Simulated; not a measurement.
# The antisite Ga_B in GaBO3 (R-3c) at charge −1

One charge state (−1) of a antisite in GaBO3 (R-3c), run in a cell of 80 host atoms with 1 B taken out and 1 Ga put in.

Method: plane-wave PAW DFT, PBEsol; relaxation and single points of a defect supercell at fixed charge in a uniform background.

### Step 1. The starting structure

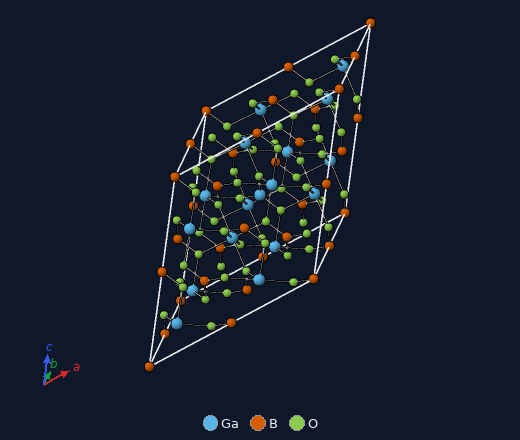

The cell as given, slightly off an axis (gallium blue, boron orange, oxygen green). Bonds to atoms that aren't drawn are left out. Some periodic images of atoms are drawn too.

The cell holds 80 atoms: 17 Ga, 15 B and 48 O. Its edges and angles: a = 10.832 Å, b = 10.832 Å, c = 10.832 Å, α = 50.1°, β = 50.1°, γ = 50.1°. It derives from GaBO3 (space group R-3c). Nearest the centre at fractional (0.625, 0.625, 0.125): Ga63 at 0.00 Å, O46 at 1.38 Å, O25 at 1.38 Å, O77 at 1.38 Å, O70 at 2.86 Å, O68 at 2.86 Å, O69 at 2.86 Å, O49 at 2.86 Å. The cell carries charge −1.

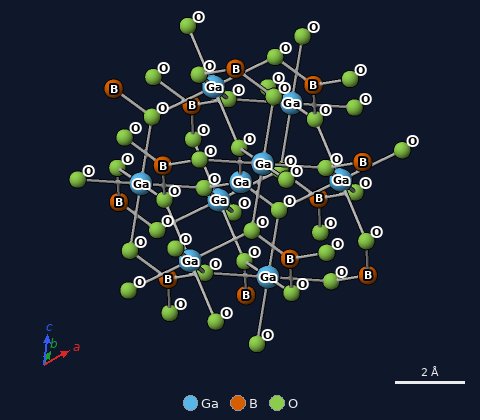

The atoms within 5 Å of the centre.

Screening for the image-charge correction: ε∞ = (3.90, 3.90, 3.48), ε0 = (10.39, 10.39, 11.08), from a response run on this crystal (DFPT, PBEsol) at that run's own cell.

The cell's shortest repeat is 9.2 Å.

Spin is on, and the cell's moment is fixed at 1 μB.

### Step 2. Relaxation, PBEsol

Each atom starts 0.05 Å or so off its site in a random direction: a symmetric start keeps its symmetry, and would miss off-centre moves and Jahn–Teller distortions. Forces are taken at one point at (¼, ¼, ¼). The cell holds 1 electron more than the neutral one, with a uniform background that keeps it neutral on the whole. The electron count is odd, so at least one spin is unpaired; this run locks the moment at 1 μB.

qm1_M1.relax/input.yaml

```yaml
crystal:
  lattice:
    - [4.58490462, 2.64709591, 9.44984534]
    - [-4.58490462, 2.64709591, 9.44984534]
    - [0.0, -5.29419183, 9.44984534]
  atoms:
    - { symbol: Ga, position: [0.25, 0.25, 0.25] }
    - { symbol: Ga, position: [0.0, 0.0, 0.0] }
    - { symbol: B, position: [0.125, 0.125, 0.125] }
    - { symbol: B, position: [0.375, 0.375, 0.375] }
    - { symbol: O, position: [0.47446154, 0.27553846, 0.125] }
    - { symbol: O, position: [0.125, 0.47446154, 0.27553846] }
    - { symbol: O, position: [0.27553846, 0.125, 0.47446154] }
    - { symbol: O, position: [0.375, 0.02553846, 0.22446154] }
    - { symbol: O, position: [0.22446154, 0.375, 0.02553846] }
    - { symbol: O, position: [0.02553846, 0.22446154, 0.375] }
    - { symbol: Ga, position: [0.25, 0.25, 0.75] }
    - { symbol: Ga, position: [0.0, 0.0, 0.5] }
    - { symbol: B, position: [0.125, 0.125, 0.625] }
    - { symbol: B, position: [0.375, 0.375, 0.875] }
    - { symbol: O, position: [0.47446154, 0.27553846, 0.625] }
    - { symbol: O, position: [0.125, 0.47446154, 0.77553846] }
    - { symbol: O, position: [0.27553846, 0.125, 0.97446154] }
    - { symbol: O, position: [0.375, 0.02553846, 0.72446154] }
    - { symbol: O, position: [0.22446154, 0.375, 0.52553846] }
    - { symbol: O, position: [0.02553846, 0.22446154, 0.875] }
    - { symbol: Ga, position: [0.25, 0.75, 0.25] }
    - { symbol: Ga, position: [0.0, 0.5, 0.0] }
    - { symbol: B, position: [0.125, 0.625, 0.125] }
    - { symbol: B, position: [0.375, 0.875, 0.375] }
    - { symbol: O, position: [0.47446154, 0.77553846, 0.125] }
    - { symbol: O, position: [0.125, 0.97446154, 0.27553846] }
    - { symbol: O, position: [0.27553846, 0.625, 0.47446154] }
    - { symbol: O, position: [0.375, 0.52553846, 0.22446154] }
    - { symbol: O, position: [0.22446154, 0.875, 0.02553846] }
    - { symbol: O, position: [0.02553846, 0.72446154, 0.375] }
    - { symbol: Ga, position: [0.25, 0.75, 0.75] }
    - { symbol: Ga, position: [0.0, 0.5, 0.5] }
    - { symbol: B, position: [0.125, 0.625, 0.625] }
    - { symbol: B, position: [0.375, 0.875, 0.875] }
    - { symbol: O, position: [0.47446154, 0.77553846, 0.625] }
    - { symbol: O, position: [0.125, 0.97446154, 0.77553846] }
    - { symbol: O, position: [0.27553846, 0.625, 0.97446154] }
    - { symbol: O, position: [0.375, 0.52553846, 0.72446154] }
    - { symbol: O, position: [0.22446154, 0.875, 0.52553846] }
    - { symbol: O, position: [0.02553846, 0.72446154, 0.875] }
    - { symbol: Ga, position: [0.75, 0.25, 0.25] }
    - { symbol: Ga, position: [0.5, 0.0, 0.0] }
    - { symbol: B, position: [0.625, 0.125, 0.125] }
    - { symbol: B, position: [0.875, 0.375, 0.375] }
    - { symbol: O, position: [0.97446154, 0.27553846, 0.125] }
    - { symbol: O, position: [0.625, 0.47446154, 0.27553846] }
    - { symbol: O, position: [0.77553846, 0.125, 0.47446154] }
    - { symbol: O, position: [0.875, 0.02553846, 0.22446154] }
    - { symbol: O, position: [0.72446154, 0.375, 0.02553846] }
    - { symbol: O, position: [0.52553846, 0.22446154, 0.375] }
    - { symbol: Ga, position: [0.75, 0.25, 0.75] }
    - { symbol: Ga, position: [0.5, 0.0, 0.5] }
    - { symbol: B, position: [0.625, 0.125, 0.625] }
    - { symbol: B, position: [0.875, 0.375, 0.875] }
    - { symbol: O, position: [0.97446154, 0.27553846, 0.625] }
    - { symbol: O, position: [0.625, 0.47446154, 0.77553846] }
    - { symbol: O, position: [0.77553846, 0.125, 0.97446154] }
    - { symbol: O, position: [0.875, 0.02553846, 0.72446154] }
    - { symbol: O, position: [0.72446154, 0.375, 0.52553846] }
    - { symbol: O, position: [0.52553846, 0.22446154, 0.875] }
    - { symbol: Ga, position: [0.75, 0.75, 0.25] }
    - { symbol: Ga, position: [0.5, 0.5, 0.0] }
    - { symbol: Ga, position: [0.625, 0.625, 0.125] }
    - { symbol: B, position: [0.875, 0.875, 0.375] }
    - { symbol: O, position: [0.97446154, 0.77553846, 0.125] }
    - { symbol: O, position: [0.625, 0.97446154, 0.27553846] }
    - { symbol: O, position: [0.77553846, 0.625, 0.47446154] }
    - { symbol: O, position: [0.875, 0.52553846, 0.22446154] }
    - { symbol: O, position: [0.72446154, 0.875, 0.02553846] }
    - { symbol: O, position: [0.52553846, 0.72446154, 0.375] }
    - { symbol: Ga, position: [0.75, 0.75, 0.75] }
    - { symbol: Ga, position: [0.5, 0.5, 0.5] }
    - { symbol: B, position: [0.625, 0.625, 0.625] }
    - { symbol: B, position: [0.875, 0.875, 0.875] }
    - { symbol: O, position: [0.97446154, 0.77553846, 0.625] }
    - { symbol: O, position: [0.625, 0.97446154, 0.77553846] }
    - { symbol: O, position: [0.77553846, 0.625, 0.97446154] }
    - { symbol: O, position: [0.875, 0.52553846, 0.72446154] }
    - { symbol: O, position: [0.72446154, 0.875, 0.52553846] }
    - { symbol: O, position: [0.52553846, 0.72446154, 0.875] }
  host:
    repeats: [2, 2, 2]
    atoms:
      - { symbol: Ga, position: [0.5, 0.5, 0.5] }
      - { symbol: Ga, position: [0.0, 0.0, 0.0] }
      # ... 8 more atoms of the perfect host
total_charge: -1
basis:
  ecutwfc: 420
  xc_grid: 2
hamiltonian:
  xc: pbesol
kpoints:
  mp_grid: { grid: [1, 1, 1], shift: [0.25, 0.25, 0.25] }
magnetization:
  spin_polarized: true
  initial_magnetization: 1
  spin_locking: { lock_magnetization: hard }
scf:
  occupations: { method: fixed }
  max_iter: 100
output:
  forces: true
  charged_corrections:
    epsilon: [3.9, 3.9, 3.48]
    static_epsilon: [10.39, 10.39, 11.08]
    defect_position: [0.625, 0.625, 0.125]
relax:
  f_tol: 0.02
  max_steps: 80
  random_displacement: { amplitude: 0.05, seed: 7138 }
checkpoint:
  write: "../qm1_M1.relax.run"
  compress: false
  write_wavefunctions: true
  write_every: 100000
```

Run with:

```bash
> dft run input.yaml --threads 4 --pin off --max-ram 7536MiB --backend cpu --events-out ev --progress --plain --runs-dir out
```

Numbers of over 12 decimals in the logs are rounded to 6 here.

What it wrote:

```text
[... repeated set-up lines and file paths are left out, and long positions are rounded to six places ...]
Engine: dft, aarch64-unknown-linux-gnu
Pseudopotentials: kind: paw
Pseudopotential: Ga, paw, valence charge 13, recommended cutoff 420 eV (normal), Ga.paw
Pseudopotential: B, paw, valence charge 3, recommended cutoff 420 eV (normal), B.paw
Pseudopotential: O, paw, valence charge 6, recommended cutoff 420 eV (normal), O.paw
Functional definition: PBEsol
  exchange = pbesol_x
  correlation = pbesol_c
Crystal: 80 atoms, lattice volume = 688.139 Å³
Basis set: ecut = 420 eV, 13447 PW (Γ), exchange–correlation on 150×150×150 points (8 copies of the dense FFT grid, shifted against one another)
Bands: 358, of which v1, the nominal top of the filled ones, is band 278 counted from 1 (277 counted from 0)
Symmetry: 1 space group operations
k-points: 1
Non-local potential: Ga, projectors of the file, l = 0: 2, l = 1: 2, l = 2: 3, l = 3: 1
Non-local potential: B, projectors of the file, l = 0: 2, l = 1: 2, l = 2: 1
Non-local potential: O, projectors of the file, l = 0: 2, l = 1: 2, l = 2: 1
PAW form: soft (Blöchl's): semilocal exchange-correlation on the pseudo side does not see the compensation charge
PAW frozen core: Ga, regenerated for the run's functional, and the local potential with it (the file was generated under x = pbe(κ = 0.804, μ = 0.219515), c = pbe(β = 0.066725))
PAW frozen core: B, regenerated for the run's functional, and the local potential with it (the file was generated under x = pbe(κ = 0.804, μ = 0.219515), c = pbe(β = 0.066725))
PAW frozen core: O, regenerated for the run's functional, and the local potential with it (the file was generated under x = pbe(κ = 0.804, μ = 0.219515), c = pbe(β = 0.066725))
PAW one-centre angular grid: Ga, 590 points (default); XC on 64 Gauss nodes
PAW one-centre angular grid: B, 110 points (default); XC on 64 Gauss nodes
PAW one-centre angular grid: O, 110 points (default); XC on 64 Gauss nodes
Initial density: superposition of atomic densities (chi_scale 0.1, normalization cell, long waves kept (reshape's long-wave potential 0.38 eV rms))
Starting moments: Σ|m| = 1 μB on 80 of 80 sites
Initial wavefunctions: pseudopotential atomic-orbital guess
Functional: x = pbesol(κ = 0.804, μ = 0.123457), c = pbesol(β = 0.046)
SCF iter   1: F=—  HF=-92888.433497 eV  |F-HF|=—  |Δ(HF+E_count)|=         —  Δρ=6.45e-2 (↑6.22e-2 ↓6.45e-2)  dr2=6.79e1  dr2_m=2.25e-2  M=1.000 μB ∫|m|=1.073 μB  β_m=0.30  ethr=3.10e-3  ⟨swp⟩=5.0  Hψ=2290  notcnv=0  defer=154
preconditioner: auto → Resta (q_TF=auto, 2.632 Å⁻¹)  ε∞=3.9  [insulator: Δε(μ)=0.838 eV  Ē_g=19.545 eV  n_scr=210 (ndim 8)  ℏωp=33.3 eV  f_vac=0.000  ε∞_Penn≈3.9]
spin=Collinear: Resta preconditioning applied to the charge; magnetization (m = ρ↑ − ρ↓) channel mixes plain (no charge-response kernel on spin).
SCF iter   2: F=—  HF=-92873.514729 eV  |F-HF|=—  |Δ(HF+E_count)|=    1.49e1  Δρ=4.05e-2 (↑3.87e-2 ↓4.05e-2)  dr2=2.55e1  dr2_m=1.05e-2  M=1.000 μB ∫|m|=1.082 μB  β_m=0.51  ethr=3.10e-3  ⟨swp⟩=2.0  Hψ=1312  notcnv=0  defer=146
SCF iter   3: F=—  HF=-92864.977197 eV  |F-HF|=—  |Δ(HF+E_count)|=    8.54e0  Δρ=1.08e-2 (↑1.04e-2 ↓1.08e-2)  dr2=1.92e0  dr2_m=1.12e-3  M=1.000 μB ∫|m|=1.110 μB  β_m=0.62  ethr=3.10e-3  ⟨swp⟩=3.0  Hψ=1149  notcnv=0  defer=154
SCF iter   4: F=—  HF=-92864.439945 eV  |F-HF|=—  |Δ(HF+E_count)|=   5.37e-1  Δρ=2.29e-3 (↑2.29e-3 ↓2.27e-3)  dr2=1.07e-1  dr2_m=8.06e-5  M=1.000 μB ∫|m|=1.129 μB  β_m=0.72  ethr=3.46e-4  ⟨swp⟩=2.0  Hψ=1200  notcnv=0  defer=154
SCF iter   5: F=—  HF=-92864.479966 eV  |F-HF|=—  |Δ(HF+E_count)|=   4.00e-2  Δρ=1.05e-3 (↑1.05e-3 ↓1.04e-3)  dr2=2.35e-2  dr2_m=1.49e-5  M=1.000 μB ∫|m|=1.132 μB  β_m=0.71  ethr=1.92e-5  ⟨swp⟩=2.5  Hψ=1126  notcnv=0  defer=157
SCF iter   6: F=—  HF=-92864.477044 eV  |F-HF|=—  |Δ(HF+E_count)|=   2.92e-3  Δρ=2.24e-4 (↑2.19e-4 ↓2.24e-4)  dr2=9.87e-4  dr2_m=8.67e-7  M=1.000 μB ∫|m|=1.133 μB  β_m=0.82  ethr=4.24e-6  ⟨swp⟩=2.5  Hψ=1126  notcnv=0  defer=157
SCF iter   7: F=—  HF=-92864.478532 eV  |F-HF|=—  |Δ(HF+E_count)|=   1.49e-3  Δρ=1.22e-4 (↑1.22e-4 ↓1.17e-4)  dr2=2.67e-4  dr2_m=2.67e-7  M=1.000 μB ∫|m|=1.133 μB  β_m=0.74  ethr=1.78e-7  ⟨swp⟩=2.0  Hψ=1273  notcnv=0  defer=157
SCF iter   8: F=—  HF=-92864.478498 eV  |F-HF|=—  |Δ(HF+E_count)|=   3.44e-5  Δρ=3.59e-5 (↑3.58e-5 ↓3.59e-5)  dr2=2.57e-5  dr2_m=2.07e-8  M=1.000 μB ∫|m|=1.133 μB  β_m=0.77  ethr=4.81e-8  ⟨swp⟩=3.0  Hψ=1123  notcnv=0  defer=157
SCF iter   9: F=-92864.478514 eV  HF=-92864.478515 eV  |F-HF|=7.22e-7  |Δ(HF+E_count)|=   1.71e-5  Δρ=1.32e-5 (↑1.29e-5 ↓1.32e-5)  dr2=3.54e-6  dr2_m=2.45e-9  M=1.000 μB ∫|m|=1.133 μB  ethr=1.80e-9  ⟨swp⟩=4.0  Hψ=2389  notcnv=0
SCF 1 converged in 9 iterations: F = -92864.478514 eV  dr2 = 3.54e-6
  greatest PAW one-centre occupation: 0.999 electrons in one spin orbital (limit 2), on the Ga atom at site 62 (counted from 0), in its partial waves of l = 2
relax step   1: F+E_penalty+E_count = -92864.47851394 eV  Δ(F+E_penalty+E_count) = +0.000e0 eV  max|allowed force component| = 3.901e1 eV/Å  Δτ_max = 0.0000 Å  (9 SCF iters, dr2 threshold 1.00e-5 eV, accepted)
[... the SCF cycles and remarks between the steps are left out from here to the last step ...]
relax step   2: F+E_penalty+E_count = -92878.61623749 eV  Δ(F+E_penalty+E_count) = -1.414e1 eV  max|allowed force component| = 1.064e1 eV/Å  Δτ_max = 0.1953 Å  (7 SCF iters, dr2 threshold 1.00e-4 eV, accepted)
relax step   3: F+E_penalty+E_count = -92881.67008810 eV  Δ(F+E_penalty+E_count) = -3.054e0 eV  max|allowed force component| = 2.034e0 eV/Å  Δτ_max = 0.2000 Å  (7 SCF iters, dr2 threshold 1.00e-4 eV, accepted)
relax step   4: F+E_penalty+E_count = -92881.97271661 eV  Δ(F+E_penalty+E_count) = -3.026e-1 eV  max|allowed force component| = 5.715e-1 eV/Å  Δτ_max = 0.2000 Å  (6 SCF iters, dr2 threshold 1.00e-4 eV, accepted)
relax step   5: F+E_penalty+E_count = -92882.08724791 eV  Δ(F+E_penalty+E_count) = -1.145e-1 eV  max|allowed force component| = 4.580e-1 eV/Å  Δτ_max = 0.2000 Å  (6 SCF iters, dr2 threshold 2.04e-5 eV, accepted)
relax step   6: F+E_penalty+E_count = -92882.11861917 eV  Δ(F+E_penalty+E_count) = -3.137e-2 eV  max|allowed force component| = 2.236e-1 eV/Å  Δτ_max = 0.0312 Å  (5 SCF iters, dr2 threshold 1.66e-5 eV, accepted)
relax step   7: F+E_penalty+E_count = -92882.13534934 eV  Δ(F+E_penalty+E_count) = -1.673e-2 eV  max|allowed force component| = 2.366e-2 eV/Å  Δτ_max = 0.0528 Å  (5 SCF iters, dr2 threshold 1.19e-5 eV, accepted)
SCF iter   1: F=—  HF=-92882.134577 eV  |F-HF|=—  |Δ(HF+E_count)|=         —  Δρ=2.08e-4 (↑1.95e-4 ↓2.08e-4)  dr2=3.85e-4  dr2_m=7.60e-7  M=1.000 μB ∫|m|=1.130 μB  β_m=0.30  ethr=9.20e-7  ⟨swp⟩=4.0  Hψ=1465  notcnv=0  defer=157
SCF iter   2: F=—  HF=-92882.134495 eV  |F-HF|=—  |Δ(HF+E_count)|=   8.25e-5  Δρ=1.44e-4 (↑1.35e-4 ↓1.44e-4)  dr2=1.81e-4  dr2_m=3.96e-7  M=1.000 μB ∫|m|=1.130 μB  β_m=0.61  ethr=6.93e-8  ⟨swp⟩=2.0  Hψ=748  notcnv=0  defer=150
SCF iter   3: F=—  HF=-92882.134444 eV  |F-HF|=—  |Δ(HF+E_count)|=   5.08e-5  Δρ=1.35e-5 (↑1.33e-5 ↓1.35e-5)  dr2=3.25e-6  dr2_m=7.29e-9  M=1.000 μB ∫|m|=1.130 μB  β_m=0.62  ethr=3.26e-8  ⟨swp⟩=2.0  Hψ=991  notcnv=0  defer=150
SCF iter   4: F=—  HF=-92882.135559 eV  |F-HF|=—  |Δ(HF+E_count)|=   1.11e-3  Δρ=5.99e-6 (↑5.99e-6 ↓5.97e-6)  dr2=7.82e-7  dr2_m=1.59e-9  M=1.000 μB ∫|m|=1.130 μB  β_m=0.76  ethr=5.85e-10  ⟨swp⟩=2.0  Hψ=1085  notcnv=0  defer=150
SCF iter   5: F=—  HF=-92882.135559 eV  |F-HF|=—  |Δ(HF+E_count)|=   2.49e-7  Δρ=3.21e-6 (↑3.21e-6 ↓3.19e-6)  dr2=2.14e-7  dr2_m=3.29e-10  M=1.000 μB ∫|m|=1.130 μB  β_m=0.70  ethr=1.41e-10  ⟨swp⟩=2.0  Hψ=1031  notcnv=0  defer=150
SCF iter   6: F=-92882.135559 eV  HF=-92882.135559 eV  |F-HF|=4.48e-9  |Δ(HF+E_count)|=   3.57e-8  Δρ=1.18e-6 (↑1.18e-6 ↓1.16e-6)  dr2=2.11e-8  dr2_m=3.26e-11  M=1.000 μB ∫|m|=1.130 μB  ethr=1.80e-11  ⟨swp⟩=3.5  Hψ=1815  notcnv=0
SCF 8 converged in 6 iterations: F = -92882.135559 eV  dr2 = 2.11e-8
relax step   8: F+E_penalty+E_count = -92882.13555943 eV  Δ(F+E_penalty+E_count) = -2.101e-4 eV  max|allowed force component| = 3.218e-3 eV/Å  Δτ_max = 0.0030 Å  (6 SCF iters, accepted)
NSCF: frozen V_eff on 1 k-points
the band table was solved once a step of the walk had ended and its energy, with any forces and stress, was formed, with the checks that follow a solve (2974 applications of the Hamiltonian). They found nothing against the state; [...]
SCF converged after 6 iterations
Stability checked in part: among states of this total moment the steps that led to this state did not find it unstable. No probe was made; neither looks for a lower state of another moment (fixed_total_moment; see scf.lower_state_search)
Magnetization: 1.0000 μB (278.0000 up, 277.0000 down)
Absolute magnetization: 1.0383 μB (∫|ρ↑−ρ↓|, with the PAW one-centre terms)
Spin contamination: 0.0001 ħ² per cell (⟨S²⟩ above its minimum at these occupations)
Per-site moments (μB) at R_I (Å): [(0.011248, 0.811602), (0.011149, 0.812779), (0.00162133, 0.565071), [... 77 left out ...]
Free energy (F): -92882.135559 eV
Harris-Foulkes:  -92882.135559 eV  (|F-HF|=4.48e-9)
Internal energy: -92882.135559 eV  (E = F + TS)
E sigma→0 (E₀):  -92882.135559 eV
Fermi energy:    12.009656 (↑ 12.009656, ↓ 8.089209) eV
--- Per-component energies (eV) ---
  E_band       = -467.583418
  E_kinetic    = 11215.743341
  E_local      = -46004.827737  (includes V_loc(G=0)·N_el)
  E_nonlocal   = 9911.693231
  E_hartree    = 19763.814134
  E_xc         = -5120.269066
  E_vxc        = -6028.196148  (∫ρ·V_xc dr)
  E_paw        = -41799.724318  (= ΣΔE_a)
  E_vpaw       = -9089.745072  (= ΣTr[D̂ρ^β])
  E_aug_tail   = 0.118693  (compensation charges beyond the density's cutoff)
  E_ewald      = -40865.268944
  E_core_change = 16.585107  (= ΣΔE_core)
  E_smearing   = -0.000000  (= −TS)
  E_closure    = 0.000000  (closes the sum)
  E_deformation_potential = -17.319082  (in the stress; not in F)
  Σ components = -92882.135559   (vs F -92882.135559, Δ=0.00e0)
--- Forces (eV/Å), atoms counted from 1 ---
  atom   1  Ga    -0.00002755     0.00017139    -0.00202531
  atom   2  Ga    -0.00013278    -0.00011040    -0.00142116
  [... 22 atoms left out ...]
  atom  25  O     -0.00065173    -0.00133777    -0.00278202
  [... 2 atoms left out ...]
  atom  28  O     -0.00000415    -0.00205563     0.00044464
  [... 17 atoms left out ...]
  atom  46  O      0.00211890    -0.00048045    -0.00224347
  [... 2 atoms left out ...]
  atom  49  O      0.00129481     0.00084280     0.00113199
  [... 13 atoms left out ...]
  atom  63  Ga     0.00006119    -0.00021980    -0.00043541
  [... 4 atoms left out ...]
  atom  68  O     -0.00014202     0.00019518    -0.00018029
  atom  69  O     -0.00031952    -0.00044691    -0.00011711
  atom  70  O      0.00017401    -0.00000669    -0.00046060
  [... 6 atoms left out ...]
  atom  77  O     -0.00053918     0.00169344    -0.00321781
  [... 2 atoms left out ...]
  atom  80  O     -0.00147055     0.00039880     0.00109541
  max |Σ_I F_I| component: 1.50e-5 eV/Å
--- Charged-cell corrections in eV (Makov–Payne, q = -1.000 e, ε = [10.390, 10.390, 11.080]) ---
  F (periodic)     = -92882.135559  (uncorrected; the corrections below are reported, never added to it)
  E_corr1          = +0.220341  (monopole, q²α_M/2ε̄L, of the cell on which ε is isotropic)
  F Makov-Payne    = -92881.915219  (F + E_corr1; no measured alignment; for a localised charge, not one spread in a band: unchecked)
  no potential alignment in this run, which stands beside a crystal: run the host's input off dft write-host-input, and read the two finished runs by dft place-levels (neither reads a slab, a wire or a sheet, whose cell leaves a vacuum)
--- Band table (eV) ---
  k-point 0 ↑: bands = ["-12.1799", "-11.8177", "-11.3583", "-11.3045", [... 350 left out ...] "20.7176", "20.7785", "20.8239", "20.9434"]
  k-point 0 ↓: bands = ["-12.1668", "-11.8057", "-11.3460", "-11.2932", [... 350 left out ...] "20.7524", "20.8150", "20.8603", "20.9800"]
--- Relaxed structure (8 steps of the walk, 8 accepted, 0 SCFs on fresh bases) ---
  F+E_penalty+E_count = -92882.13555943 eV   max|allowed force component| = 3.218e-3 eV/Å
  atoms:
    - { symbol: Ga, position: [0.248326, 0.250653, 0.249384] }
    - { symbol: Ga, position: [-0.000205, 0.001850, -0.003122] }
    [... 22 atoms left out ...]
    - { symbol: O, position: [0.440592, 0.801344, 0.133575] }
    [... 2 atoms left out ...]
    - { symbol: O, position: [0.385793, 0.527064, 0.221162] }
    [... 17 atoms left out ...]
    - { symbol: O, position: [0.633396, 0.441149, 0.300956] }
    [... 2 atoms left out ...]
    - { symbol: O, position: [0.720989, 0.386346, 0.026679] }
    [... 13 atoms left out ...]
    - { symbol: Ga, position: [0.599234, 0.599792, 0.099402] }
    [... 4 atoms left out ...]
    - { symbol: O, position: [0.875633, 0.526757, 0.224124] }
    - { symbol: O, position: [0.723953, 0.876189, 0.026375] }
    - { symbol: O, position: [0.526205, 0.724509, 0.375808] }
    [... 6 atoms left out ...]
    - { symbol: O, position: [0.800784, 0.633967, 0.940771] }
    [... 2 atoms left out ...]
    - { symbol: O, position: [0.526509, 0.721545, 0.885960] }
```

Wall time 2.9 min (4 threads of Arm Neoverse V2, shared host); peak memory 3 GiB.

[end of part 1 of 2]

[Logs are printed without paths, hosts, clocks, repeated set-up lines and the standing remarks that a program may print on its own settings, such as how far it seeks lower states.]

[Hosts, paths, dates, database ids (printed as entryN), source tags and the programs' standing remarks are cut or masked in the printed files.]

[A defect's name tells the site on which it was built; relaxed atoms can leave that site.]

[For some hosts the program warned that the k-mesh of the response run may be too coarse for force constants and the static dielectric constant; such warnings are not shown here.]
